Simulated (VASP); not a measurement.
# PbSe: band edges, masses and strain, part 5 of 7

The runs below take PbSe at its given cell and follow the band edges through several levels. The start is a cell from a database of measured crystal structures.

VASP 6.6.1, plane waves and PAW; the level of theory is named at each step.

So far, least gap on mesh and path (eV): step 3 (bands on a dense mesh, PBEsol) 0.202; step 5 (bands with spin-orbit coupling, PBEsol, spin-orbit coupling) 0.168.

## 7. Dielectric tensor, Born charges and zone-centre modes (continued)

Level of this step: PBEsol; plane waves and PAW (Pb_d, Se) (VASP).

Lines of the infrared spectrum (strongest = 100):

```
position (cm⁻¹)  lines merged  squared mode dipole, relative
             46             3                            100
```

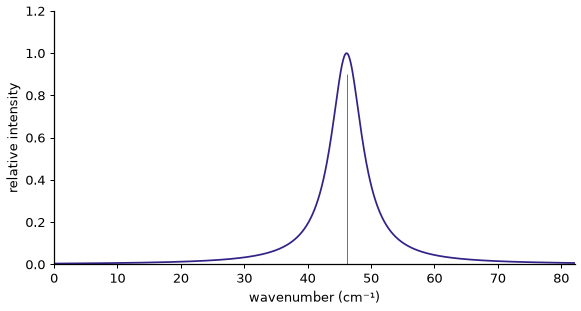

The infrared spectrum, broadened with Lorentzians of width 6 cm⁻¹; bars mark the lines.

Transverse limit, no LO-TO splitting. The modes at Γ (shares of kinetic energy by element, %):

```csv
mode,frequency (cm⁻¹),symmetry,IR,Pb %,Se %
1,-0.8,acoustic,9.3e-5,71,29
2,-0.8,acoustic,9.3e-5,71,29
3,-0.8,acoustic,9.3e-5,71,29
4,46.1,T1u,0.34,29,71
5,46.1,T1u,0.34,29,71
6,46.1,T1u,0.34,29,71
```

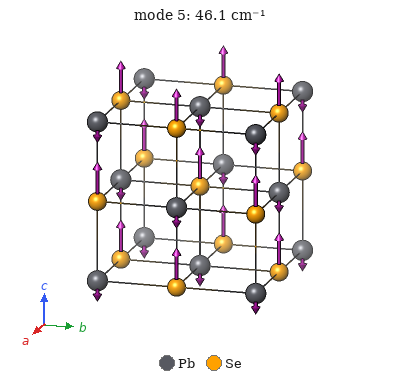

Displacement patterns of mode 5 at Γ; arrows are exaggerated. Some periodic images of atoms are drawn too.

## 8. Bands on the mesh of the strain series

The unstrained gap is taken on the mesh of the strained cells, so that mesh errors cancel.

The input, INCAR:

```
SYSTEM = PbSe
PREC = Accurate
ENCUT = 400
EDIFF = 1E-06
NELM = 100
ISMEAR = 0
SIGMA = 0.02
LREAL = .FALSE.
ALGO = Normal
GGA = PS
NBANDS = 22
LORBIT = 11
LWAVE = .FALSE.
LCHARG = .FALSE.
KPAR = 4
ISIF = 2
```

The input, POSCAR:

```
PbSe
1.0
    0.0000000000      3.0606500000      3.0606500000
    3.0606500000      0.0000000000      3.0606500000
    3.0606500000      3.0606500000      0.0000000000
Pb Se
1 1
Direct
    0.0000000000      0.0000000000      0.0000000000
    0.5000000000      0.5000000000      0.5000000000
```

The input, KPOINTS:

```
Automatic mesh
0
Gamma
8 8 8
0 0 0
```

The input, KPOINTS_OPT:

```
Line mode
16
Line-mode
Reciprocal
  0.00000000   0.00000000   0.00000000 GAMMA
  0.50000000   0.00000000   0.50000000 X

  0.50000000   0.00000000   0.50000000 X
  0.50000000   0.25000000   0.75000000 W

  0.50000000   0.25000000   0.75000000 W
  0.37500000   0.37500000   0.75000000 K

  0.37500000   0.37500000   0.75000000 K
  0.00000000   0.00000000   0.00000000 GAMMA

  0.00000000   0.00000000   0.00000000 GAMMA
  0.50000000   0.50000000   0.50000000 L

  0.50000000   0.50000000   0.50000000 L
  0.62500000   0.25000000   0.62500000 U

  0.62500000   0.25000000   0.62500000 U
  0.50000000   0.25000000   0.75000000 W

  0.50000000   0.25000000   0.75000000 W
  0.50000000   0.50000000   0.50000000 L

  0.50000000   0.50000000   0.50000000 L
  0.37500000   0.37500000   0.75000000 K

  0.62500000   0.25000000   0.62500000 U
  0.50000000   0.00000000   0.50000000 X
```

The projector-augmented-wave data sets are Pb_d and Se (PBE family, release 64).

The run is started by

```bash
$ mpirun -np 4 vasp_std
```

What it wrote:

```text
[... set-up lines as in an earlier step ...]
 entering main loop
       N       E                     dE             d eps       ncg     rms          rms(c)
DAV:   1     0.156853883745E+03    0.15685E+03   -0.76209E+03  1276   0.750E+02
DAV:   2     0.298580423328E+01   -0.15387E+03   -0.14505E+03  1392   0.248E+02
DAV:   3    -0.889008834520E+01   -0.11876E+02   -0.11788E+02  1568   0.741E+01
DAV:   4    -0.917257235875E+01   -0.28248E+00   -0.28231E+00  1550   0.119E+01
DAV:   5    -0.918228121744E+01   -0.97089E-02   -0.97083E-02  1728   0.223E+00    0.266E+00
DAV:   6    -0.892323574796E+01    0.25905E+00   -0.49991E-01  1986   0.447E+00    0.152E+00
DAV:   7    -0.891621045702E+01    0.70253E-02   -0.93455E-02  1612   0.124E+00    0.794E-01
DAV:   8    -0.891682334786E+01   -0.61289E-03   -0.90269E-03  1656   0.817E-01    0.114E-01
DAV:   9    -0.891648160367E+01    0.34174E-03   -0.19752E-03  1976   0.334E-01    0.479E-02
DAV:  10    -0.891649710114E+01   -0.15497E-04   -0.16461E-04  1504   0.603E-02    0.179E-02
DAV:  11    -0.891649903750E+01   -0.19364E-05   -0.24609E-05  1804   0.391E-02    0.878E-03
DAV:  12    -0.891649877278E+01    0.26473E-06   -0.10530E-06  1232   0.895E-03
   1 F= -.89164988E+01 E0= -.89164988E+01  d E =-.181800E-14
 Start KPOINTS_OPT (optional k-point list driver)
k-point batch [1-29\160]
       N       E                     dE             ncg
DAV:   1     0.122072465105E+04   -0.11792E+05     1284
DAV:   2    -0.334345976084E+04   -0.45642E+04     1384
DAV:   3    -0.368642160034E+04   -0.34296E+03     1568
DAV:   4    -0.369437156804E+04   -0.79500E+01     1570
DAV:   5    -0.369466758172E+04   -0.29601E+00     1782
DAV:   6    -0.369467702096E+04   -0.94392E-02     1692
DAV:   7    -0.369467720033E+04   -0.17937E-03     1886
DAV:   8    -0.369467720204E+04   -0.17143E-05     1264
DAV:   9    -0.369467720225E+04   -0.20796E-06     1066
[...]
k-point batch [146-160\160]
       N       E                     dE             ncg
DAV:   1     0.826692301950E+04   -0.87677E+04      660
DAV:   2     0.596114577632E+04   -0.23058E+04      726
DAV:   3     0.578905675848E+04   -0.17209E+03      860
DAV:   4     0.578498095156E+04   -0.40758E+01      840
DAV:   5     0.578483315185E+04   -0.14780E+00      902
DAV:   6     0.578482836228E+04   -0.47896E-02      934
DAV:   7     0.578482830060E+04   -0.61681E-04      918
DAV:   8     0.578482830011E+04   -0.49391E-06      738
```

Elapsed: 28 s, on 4 MPI ranks of AMD EPYC 7R43, shared host; peak memory 0.6 GiB.

OUTCAR, selected parts (step 8):

```text
   k-points           NKPTS =     29   k-points in BZ     NKDIM =     29   number of bands    NBANDS=     22

   NELECT =      20.0000    total number of electrons

 E-fermi :   5.0094

 k-point     1 :       0.0000    0.0000    0.0000
  band No.  band energies     occupation
    ...
      6      -8.6959      2.00000
      7      -1.4207      2.00000
      8       3.0404      2.00000
      9       3.0404      2.00000
     10       3.0404      2.00000
     11       9.5880      0.00000
     12       9.5880      0.00000
     13       9.5880      0.00000
     14      11.3590      0.00000
     15      11.3590      0.00000
    ...

  Total       -0.1834990     -0.1834990     -0.1834990      0.0000000      0.0000000      0.0000000
  in kB       -5.1271187     -5.1271187     -5.1271187      0.0000000      0.0000000      0.0000000
  external PRESSURE =      -5.1271187 kB  Pullay stress =       0.0000000 kB

 POSITION                                       TOTAL-FORCE (eV/Angst)
 -----------------------------------------------------------------------------------
      0.00000      0.00000      0.00000         0.000000      0.000000      0.000000
      3.06065      3.06065      3.06065         0.000000     -0.000000     -0.000000
 -----------------------------------------------------------------------------------
    total drift:                               -0.000000      0.000000      0.000000

  FREE ENERGIE OF THE ION-ELECTRON SYSTEM (eV)
  ---------------------------------------------------
  free  energy   TOTEN  =        -8.9164987728 eV

  energy  without entropy=       -8.9164987728  energy(sigma->0) =       -8.91649877

[... 8 parts as in an earlier step ...]

[... 8 further parts left out ...]
```

This step gave:

```
SCF cycles                        : 12
bands                             : 22
irreducible k-points              : 29
free energy (TOTEN)               : -8.916 eV
Fermi energy                      : 5.009 eV
pressure                          : -0.5127 GPa
least gap on mesh and path        : 0.2028 eV
least direct gap on mesh and path : 0.2028 eV
```

Electronic bands along the path, in eV, zero at the valence-band top; v1 is the highest filled band, c1 the lowest empty one:

```csv
point,v4,v3,v2,v1,c1,c2,c3,c4
Γ,-6.33,-1.87,-1.87,-1.87,4.68,4.68,4.68,6.45
X,-7.41,-5.02,-3.25,-3.25,3.58,5.58,5.58,6.01
W,-8.04,-4.26,-4.26,-0.78,1.84,4.89,4.89,7.67
K,-8.07,-4.61,-2.73,-2.42,3.34,3.99,5.40,5.74
Γ,-6.33,-1.87,-1.87,-1.87,4.68,4.68,4.68,6.45
L,-8.83,-1.46,-1.46,0.00,0.20,1.65,1.65,8.41
U,-8.07,-4.61,-2.73,-2.42,3.34,3.99,5.40,5.74
W,-8.04,-4.26,-4.26,-0.78,1.84,4.89,4.89,7.67
L,-8.83,-1.46,-1.46,0.00,0.20,1.65,1.65,8.41
K,-8.07,-4.61,-2.73,-2.42,3.34,3.99,5.40,5.74
jump to U,-8.07,-4.61,-2.73,-2.42,3.34,3.99,5.40,5.74
X,-7.41,-5.02,-3.25,-3.25,3.58,5.58,5.58,6.01
```

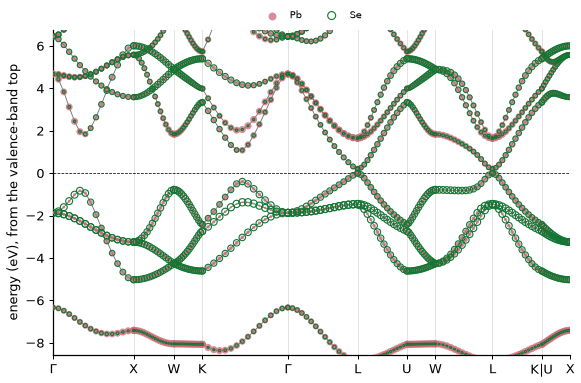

Electronic bands along the path; dots are coloured as in the legend, and their area grows with the weight.

The path shows a direct gap of 0.20 eV (valence top at L, conduction bottom at L).

## 9. Strained cell, atoms relaxed, strain hydrostatic -0.5 %

Strain can move atoms inside the cell where symmetry leaves them free, so a relaxation comes before the gap is read.

INCAR, as its differences from that of step 8:

```diff
@@ -10,3 +10,3 @@
 GGA = PS
-NBANDS = 22
+NBANDS = 16
 LORBIT = 11
@@ -15,2 +15,5 @@
 KPAR = 4
+IBRION = 2
+NSW = 30
 ISIF = 2
+EDIFFG = -0.003
```

The input, POSCAR:

```
PbSe
1.0
    0.0000000000      3.0453467500      3.0453467500
    3.0453467500      0.0000000000      3.0453467500
    3.0453467500      3.0453467500      0.0000000000
Pb Se
1 1
Direct
    0.0000000000      0.0000000000      0.0000000000
    0.5000000000      0.5000000000      0.5000000000
```

KPOINTS is that of step 8.

The run is started by

```bash
$ mpirun -np 4 vasp_std
```

What it wrote:

```text
[... set-up lines as in an earlier step ...]
 entering main loop
       N       E                     dE             d eps       ncg     rms          rms(c)
DAV:   1     0.141087459672E+03    0.14109E+03   -0.83169E+03   928   0.104E+03
DAV:   2     0.546569760361E+00   -0.14054E+03   -0.13638E+03   992   0.294E+02
DAV:   3    -0.899019740365E+01   -0.95368E+01   -0.95073E+01  1224   0.829E+01
DAV:   4    -0.916696181572E+01   -0.17676E+00   -0.17673E+00  1112   0.136E+01
DAV:   5    -0.917378507830E+01   -0.68233E-02   -0.68231E-02  1336   0.242E+00    0.270E+00
DAV:   6    -0.892400845393E+01    0.24978E+00   -0.64065E-01  1400   0.613E+00    0.155E+00
DAV:   7    -0.891637998584E+01    0.76285E-02   -0.97750E-02  1160   0.166E+00    0.811E-01
DAV:   8    -0.891697656546E+01   -0.59658E-03   -0.98306E-03  1208   0.113E+00    0.126E-01
DAV:   9    -0.891667467019E+01    0.30190E-03   -0.20611E-03  1416   0.447E-01    0.440E-02
DAV:  10    -0.891669750098E+01   -0.22831E-04   -0.13558E-04  1152   0.711E-02    0.142E-02
DAV:  11    -0.891669731049E+01    0.19049E-06   -0.22346E-05  1256   0.516E-02    0.528E-03
DAV:  12    -0.891669722494E+01    0.85553E-07   -0.12608E-06   856   0.134E-02
   1 F= -.89166972E+01 E0= -.89166972E+01  d E =-.891670E+01
 curvature:   0.00 expect dE= 0.000E+00 dE for cont linesearch  0.000E+00
 trial: gam= 0.00000 g(F)=  0.000E+00 g(S)=  0.000E+00 ort = 0.000E+00 (trialstep = 0.100E+01)
 search vector abs. value=  0.100E-09
 reached required accuracy - stopping structural energy minimisation
```

The job ended after 7 s (4 MPI ranks; peak memory 0.51 GiB).

OUTCAR, selected parts (step 9):

```text
   ENCUT  =  400.0 eV  29.40 Ry    5.42 a.u.   7.02  7.02  7.02*2*pi/ulx,y,z

   NELECT =      20.0000    total number of electrons

 E-fermi :   5.1866

 k-point     1 :       0.0000    0.0000    0.0000
  band No.  band energies     occupation
    ...
      6      -8.6377      2.00000
      7      -1.2092      2.00000
      8       3.1591      2.00000
      9       3.1591      2.00000
     10       3.1591      2.00000
     11       9.8083      0.00000
     12       9.8083      0.00000
     13       9.8083      0.00000
     14      11.5139      0.00000
     15      11.5139      0.00000
    ...

  Total        0.1036563      0.1036563      0.1036563     -0.0000000      0.0000000      0.0000000
  in kB        2.9401272      2.9401272      2.9401272     -0.0000000      0.0000000      0.0000000
  external PRESSURE =       2.9401272 kB  Pullay stress =       0.0000000 kB

 POSITION                                       TOTAL-FORCE (eV/Angst)
 -----------------------------------------------------------------------------------
      0.00000      0.00000      0.00000         0.000000      0.000000      0.000000
      3.04535      3.04535      3.04535         0.000000      0.000000      0.000000
 -----------------------------------------------------------------------------------
    total drift:                               -0.000000      0.000000      0.000000

  FREE ENERGIE OF THE ION-ELECTRON SYSTEM (eV)
  ---------------------------------------------------
  free  energy   TOTEN  =        -8.9166972249 eV

  energy  without entropy=       -8.9166972248  energy(sigma->0) =       -8.91669722

[... 5 parts as in an earlier step ...]

[... 12 further parts left out ...]
```

The forces vanish from the start, and no atom moves.

Numbers from this step:

```yaml
bands: 16
free_energy_toten: -8.917 eV
fermi_energy: 5.187 eV
pressure: 0.2940 GPa
gap_on_the_k_mesh: 0.1511 eV
least_direct_gap_on_the_k_mesh: 0.1511 eV
```

## 10. Bands of the strained cell, strain hydrostatic -0.5 %

The gap is read at the strained, relaxed geometry.

INCAR, as its differences from that of step 9:

```diff
@@ -10,3 +10,3 @@
 GGA = PS
-NBANDS = 16
+NBANDS = 22
 LORBIT = 11
@@ -15,5 +15,2 @@
 KPAR = 4
-IBRION = 2
-NSW = 30
 ISIF = 2
-EDIFFG = -0.003
```

POSCAR is that of step 9.

KPOINTS is that of step 9.

KPOINTS_OPT is that of step 8.

The run is started by

```bash
$ mpirun -np 4 vasp_std
```

What it wrote:

```text
[... set-up lines as in an earlier step ...]
 entering main loop
       N       E                     dE             d eps       ncg     rms          rms(c)
DAV:   1     0.147591640608E+03    0.14759E+03   -0.77444E+03  1316   0.767E+02
DAV:   2     0.187606505830E+01   -0.14572E+03   -0.13815E+03  1350   0.243E+02
DAV:   3    -0.892423979496E+01   -0.10800E+02   -0.10723E+02  1624   0.699E+01
DAV:   4    -0.916494124680E+01   -0.24070E+00   -0.24058E+00  1512   0.110E+01
DAV:   5    -0.917385295596E+01   -0.89117E-02   -0.89113E-02  1804   0.210E+00    0.270E+00
DAV:   6    -0.892372621466E+01    0.25013E+00   -0.47484E-01  1972   0.446E+00    0.156E+00
DAV:   7    -0.891642041352E+01    0.73058E-02   -0.90921E-02  1596   0.123E+00    0.801E-01
DAV:   8    -0.891696436247E+01   -0.54395E-03   -0.84740E-03  1662   0.806E-01    0.991E-02
DAV:   9    -0.891668095759E+01    0.28340E-03   -0.16962E-03  1924   0.316E-01    0.484E-02
DAV:  10    -0.891669584339E+01   -0.14886E-04   -0.14839E-04  1522   0.560E-02    0.174E-02
DAV:  11    -0.891669752838E+01   -0.16850E-05   -0.23698E-05  1812   0.391E-02    0.986E-03
DAV:  12    -0.891669725331E+01    0.27507E-06   -0.11776E-06  1272   0.922E-03
   1 F= -.89166973E+01 E0= -.89166973E+01  d E =-.113000E-09
 Start KPOINTS_OPT (optional k-point list driver)
k-point batch [1-29\160]
       N       E                     dE             ncg
DAV:   1     0.125031440399E+04   -0.11704E+05     1296
DAV:   2    -0.326936479192E+04   -0.45197E+04     1386
DAV:   3    -0.360741978146E+04   -0.33805E+03     1580
DAV:   4    -0.361539370555E+04   -0.79739E+01     1556
DAV:   5    -0.361568461521E+04   -0.29091E+00     1770
DAV:   6    -0.361569651399E+04   -0.11899E-01     1744
DAV:   7    -0.361569670318E+04   -0.18918E-03     1794
DAV:   8    -0.361569670814E+04   -0.49657E-05     1286
DAV:   9    -0.361569670837E+04   -0.23005E-06     1074
[...]
k-point batch [146-160\160]
       N       E                     dE             ncg
DAV:   1     0.818830324532E+04   -0.83211E+04      682
DAV:   2     0.593010797677E+04   -0.22582E+04      704
DAV:   3     0.576402724033E+04   -0.16608E+03      874
DAV:   4     0.576029230058E+04   -0.37349E+01      776
DAV:   5     0.576015886530E+04   -0.13344E+00      920
DAV:   6     0.576015211821E+04   -0.67471E-02      864
DAV:   7     0.576015199614E+04   -0.12206E-03      974
DAV:   8     0.576015199520E+04   -0.94466E-06      686
```

Elapsed: 31 s, on 4 MPI ranks; peak memory 0.57 GiB.

OUTCAR, selected parts (step 10):

```text
   NELECT =      20.0000    total number of electrons

 E-fermi :   5.1867

 k-point     1 :       0.0000    0.0000    0.0000
  band No.  band energies     occupation
    ...
      6      -8.6377      2.00000
      7      -1.2091      2.00000
      8       3.1591      2.00000
      9       3.1591      2.00000
     10       3.1591      2.00000
     11       9.8084      0.00000
     12       9.8084      0.00000
     13       9.8084      0.00000
     14      11.5139      0.00000
     15      11.5139      0.00000
    ...

  Total        0.1026980      0.1026980      0.1026980      0.0000000      0.0000000      0.0000000
  in kB        2.9129457      2.9129457      2.9129457      0.0000000      0.0000000      0.0000000
  external PRESSURE =       2.9129457 kB  Pullay stress =       0.0000000 kB

 POSITION                                       TOTAL-FORCE (eV/Angst)
 -----------------------------------------------------------------------------------
      0.00000      0.00000      0.00000         0.000000     -0.000000      0.000000
      3.04535      3.04535      3.04535        -0.000000      0.000000     -0.000000
 -----------------------------------------------------------------------------------
    total drift:                               -0.000000      0.000000      0.000000

  FREE ENERGIE OF THE ION-ELECTRON SYSTEM (eV)
  ---------------------------------------------------
  free  energy   TOTEN  =        -8.9166972533 eV

  energy  without entropy=       -8.9166972532  energy(sigma->0) =       -8.91669725

[... 9 parts as in an earlier step ...]

[... 8 further parts left out ...]
```

This step gave:

- bands: 22
- pressure: 0.2913 GPa
- least gap on mesh and path: 0.1511 eV
- least direct gap on mesh and path: 0.1511 eV

Electronic bands along the path, in eV, zero at the valence-band top; v1 is the highest filled band, c1 the lowest empty one:

```
    point     v4     v3     v2     v1    c1    c2    c3    c4
        Γ  -6.32  -1.95  -1.95  -1.95  4.70  4.70  4.70  6.40
        X  -7.45  -5.16  -3.35  -3.35  3.50  5.63  5.63  6.06
        W  -8.12  -4.39  -4.39  -0.82  1.81  4.89  4.89  7.68
        K  -8.14  -4.75  -2.83  -2.49  3.33  4.00  5.42  5.71
        Γ  -6.32  -1.95  -1.95  -1.95  4.70  4.70  4.70  6.40
        L  -8.93  -1.53  -1.53   0.00  0.15  1.60  1.60  8.42
        U  -8.14  -4.75  -2.83  -2.49  3.33  4.00  5.42  5.71
        W  -8.12  -4.39  -4.39  -0.82  1.81  4.89  4.89  7.68
        L  -8.93  -1.53  -1.53   0.00  0.15  1.60  1.60  8.42
        K  -8.14  -4.75  -2.83  -2.49  3.33  4.00  5.42  5.71
jump to U  -8.14  -4.75  -2.83  -2.49  3.33  4.00  5.42  5.71
        X  -7.45  -5.16  -3.35  -3.35  3.50  5.63  5.63  6.06
```

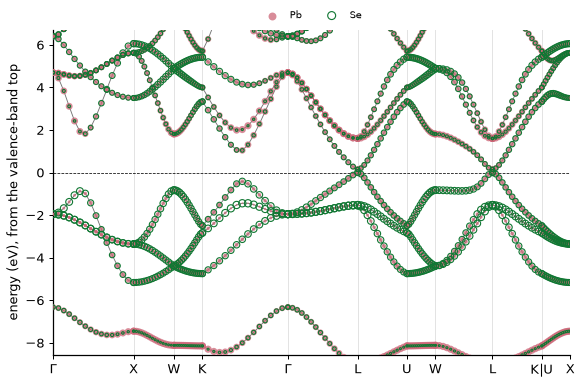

Electronic bands along the path; dots are coloured as in the legend, and their area grows with the weight.

Between step 8 and this run (strain hydrostatic -0.5 %) the value for the least gap on mesh and path moves from 0.203 eV to 0.151 eV.

## 11. Strained cell, atoms relaxed, strain hydrostatic 0.5 %

INCAR, as its differences from that of step 10:

```diff
@@ -10,3 +10,3 @@
 GGA = PS
-NBANDS = 22
+NBANDS = 16
 LORBIT = 11
@@ -15,2 +15,5 @@
 KPAR = 4
+IBRION = 2
+NSW = 30
 ISIF = 2
+EDIFFG = -0.003
```

The input, POSCAR:

```
PbSe
1.0
    0.0000000000      3.0759532500      3.0759532500
    3.0759532500      0.0000000000      3.0759532500
    3.0759532500      3.0759532500      0.0000000000
Pb Se
1 1
Direct
    0.0000000000      0.0000000000      0.0000000000
    0.5000000000      0.5000000000      0.5000000000
```

KPOINTS is that of step 10.

The run is started by

```bash
$ mpirun -np 4 vasp_std
```

What it wrote:

```text
[... set-up lines as in an earlier step ...]
 entering main loop
       N       E                     dE             d eps       ncg     rms          rms(c)
DAV:   1     0.144999048828E+03    0.14500E+03   -0.83232E+03   928   0.105E+03
DAV:   2     0.115331592277E+01   -0.14385E+03   -0.14034E+03   992   0.295E+02
DAV:   3    -0.899039122385E+01   -0.10144E+02   -0.10113E+02  1240   0.849E+01
DAV:   4    -0.918001577454E+01   -0.18962E+00   -0.18959E+00  1088   0.144E+01
[...]
DAV:  10    -0.891206582284E+01   -0.32167E-04   -0.14132E-04  1128   0.725E-02    0.155E-02
DAV:  11    -0.891206550249E+01    0.32035E-06   -0.22140E-05  1312   0.513E-02    0.465E-03
DAV:  12    -0.891206542328E+01    0.79205E-07   -0.12799E-06   776   0.135E-02
   1 F= -.89120654E+01 E0= -.89120654E+01  d E =-.891207E+01
[...]
reached required accuracy - stopping structural energy minimisation
```

The job ended after 6.2 s (4 MPI ranks; peak memory 0.5 GiB; 22 s of CPU time).

Parts of OUTCAR (step 11):

```text
  Total       -0.4578965     -0.4578965     -0.4578965     -0.0000000      0.0000000      0.0000000
  in kB      -12.6040098    -12.6040098    -12.6040098     -0.0000000      0.0000000      0.0000000
  external PRESSURE =     -12.6040098 kB  Pullay stress =       0.0000000 kB

 POSITION                                       TOTAL-FORCE (eV/Angst)
 -----------------------------------------------------------------------------------
      0.00000      0.00000      0.00000         0.000000     -0.000000      0.000000
      3.07595      3.07595      3.07595        -0.000000      0.000000     -0.000000
 -----------------------------------------------------------------------------------
    total drift:                               -0.000000      0.000000      0.000000

  FREE ENERGIE OF THE ION-ELECTRON SYSTEM (eV)
  ---------------------------------------------------
  free  energy   TOTEN  =        -8.9120654233 eV

  energy  without entropy=       -8.9120654233  energy(sigma->0) =       -8.91206542

[... 2 parts as in an earlier step ...]

[... 2 further parts left out ...]
[key lines of the parts left out:]
E-fermi :   4.8854
```

The forces vanish from the start, and no atom moves.

(Continued in part 6 of 7.)

[Lines on the potential files, build, host, timing and source positions are cut from VASP's logs without a mark.]

[Logs are printed without paths, hosts, clocks, repeated set-up lines and the standing remarks that a program may print on its own settings, such as how far it seeks lower states.]

[Hosts, paths, dates, database ids (printed as entryN), source tags and the programs' standing remarks are cut or masked in the printed files.]

[In band tables of VASP the shares of atoms and orbitals are scaled to a sum of 1 inside the atoms' spheres.]
